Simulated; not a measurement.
# Sb (P6_3/mmc): relaxation of cell and ions from a Python script

All numbers are computed with an electronic-structure code, driven from Python. Level of theory: DFT PBEsol, plane waves, PAW.

## Step 1: The system

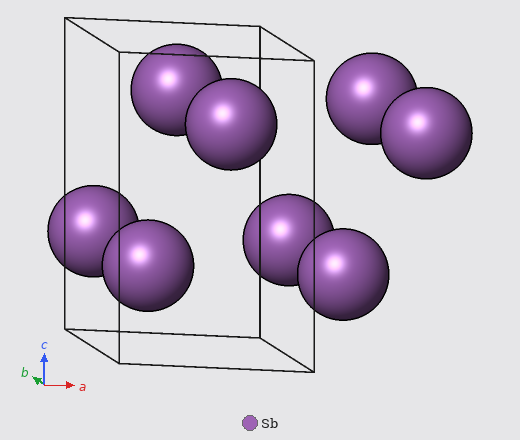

The structure that the script starts from, seen slightly off an axis (antimony purple). 2×2×1 cells are drawn. Atoms on cell faces are repeated.

No structure file is read: the coordinates are typed or built in the script.

## Step 2: Script

sb.py

```python
"""Variable-cell relaxation of Sb."""

from pathlib import Path
import logging
import sys

import dft as az
import matplotlib.pyplot as plt
import numpy as np

logging.basicConfig(stream=sys.stdout, format="%(levelname)s %(message)s")
log = logging.getLogger("calc")
log.setLevel(logging.INFO)

def edges_and_angles(cell):
    cell = np.asarray(cell)
    a, b, c = np.linalg.norm(cell, axis=1)
    cosines = cell[1] @ cell[2] / (b * c), cell[0] @ cell[2] / (a * c), cell[0] @ cell[1] / (a * b)
    return (a, b, c, *np.degrees(np.arccos(cosines)))


def main() -> None:
    lattice = az.Lattice.of(
        (3.33, 0.0, 0.0),
        (-1.665, 2.88386459, 0.0),
        (0.0, 0.0, 5.23),
    )
    sites = [
        ("Sb", (1 / 3, 2 / 3, 0.25)),
        ("Sb", (2 / 3, 1 / 3, 0.75)),
    ]
    crystal = az.Crystal(lattice=lattice)
    for symbol, position in sites:
        crystal = crystal.atom(symbol, position)

    # part of the cell is held
    setup = (
        crystal.calculation()
        .functional("PBEsol")
        .pseudopotentials("paw")
        .kpoints(9, 9, 5, center="gamma")
        .occupations("fermi_dirac")
        .relax(force_tolerance=0.005, fix_cell=["a", "angles"])
        .density()
        .potential()
        .electron_localization_function()
        .output_files(volumetric_format="npy")
    )
    steps = []


    def collect(event):
        if event["event"] == "relax_step":
            steps.append(event["data"])


    result = setup.session().plan().execute(on_event=collect)
    rep = result.report
    for s in steps:
        flag = "" if s["accepted"] else "  (rejected)"
        log.info("step %2d  E = %.5f eV  largest force component = %.4f eV/A%s" % (s["step"], s["lagrangian_ev"], s["allowed_force_max_ev_ang"], flag))

    first, last = steps[0], steps[-1]
    symbols = [site.symbol for site in result.lattice.sites]
    log.info(f"energy gained {first['lagrangian_ev'] - last['lagrangian_ev']:.4f} eV in {len(steps) - 1} steps")
    for label, vectors in (("before", first["cell_ang"]), ("after", result.lattice.cell_ang)):
        print(label, "a b c (A) {:.4f} {:.4f} {:.4f}  angles {:.2f} {:.2f} {:.2f}".format(*edges_and_angles(vectors)), f" V = {abs(np.linalg.det(vectors)):.3f} A^3")
    print("final stress xx yy zz (GPa, compression positive):", np.round(np.diag(rep["stress_gpa"]), 3) + 0.0)

    fig, (top, bottom) = plt.subplots(2, 1, sharex=True, figsize=(4.5, 4))
    top.plot([s["lagrangian_ev"] - last["lagrangian_ev"] for s in steps], "o-")
    top.set_ylabel("E - E(final) (eV)")
    bottom.semilogy([max(s["allowed_force_max_ev_ang"], 1e-6) for s in steps], "s-")
    bottom.set(xlabel="step", ylabel="largest force (eV/A)")
    fig.tight_layout()
    fig.savefig("relax.png", dpi=100)

    change = np.array(last["positions_ang"]) @ np.linalg.inv(last["cell_ang"]) - np.array(first["positions_ang"]) @ np.linalg.inv(first["cell_ang"])
    moved = np.linalg.norm(change @ np.array(last["cell_ang"]), axis=1)
    print("displacement within the cell, strain taken out (A):", " ".join(f"{s}:{d:.3f}" for s, d in zip(symbols, moved)))

    for key in ("converged", "n_iterations", "n_electrons", "n_kpoints", "n_pw", "n_symmetry_ops", "free_energy_ev", "fermi_energy_ev"):
        log.info(f"{key:18s} {rep[key]}")

    folder = Path(result.write_results("fields"))
    log.info("densities in e/A^3, potentials in eV, ELF without unit")
    for name in sorted(p.name for p in folder.glob("*.npy")):
        field = np.load(folder / name)
        log.info(f"{name:16s} {str(field.shape):16s} min {field.min():10.4f}  mean {field.mean():10.4f}  max {field.max():10.4f}")

    print("doubts on the final state:", rep["published_state_doubts"] or "none")
    print("warnings:", sorted({n["data"]["kind"] for n in result.notices if n["data"].get("severity") in ("warning", "doubt")}) or "none")


if __name__ == "__main__":
    main()
```

## Step 3: The input behind the calls

The engine receives this input:

```yaml
crystal:
  lattice:
    - [3.33, 0.0, 0.0]
    - [-1.665, 2.88386459, 0.0]
    - [0.0, 0.0, 5.23]
  atoms:
    - { symbol: Sb, position: [0.3333333333333333, 0.6666666666666666, 0.25] }
    - { symbol: Sb, position: [0.6666666666666666, 0.3333333333333333, 0.75] }
kpoints:
  mp_grid:
    grid: [9, 9, 5]
    shift: [0.0, 0.0, 0.0]
hamiltonian:
  xc: pbesol
  pseudopotentials:
    kind: paw
scf:
  occupations:
    method: fermi_dirac
relax:
  f_tol: 0.005
  cell:
    fix: [a, angles]
output:
  write_density: true
  write_potential: true
  volumetric_format: npy
  elf: true
```

## Step 4: Launch

Run with:

```
python sb.py
```

Q: Estimate wall time and peak memory on 1 thread of Arm Neoverse V2, shared host.

About 93 s, with a peak of 0.52 GiB.
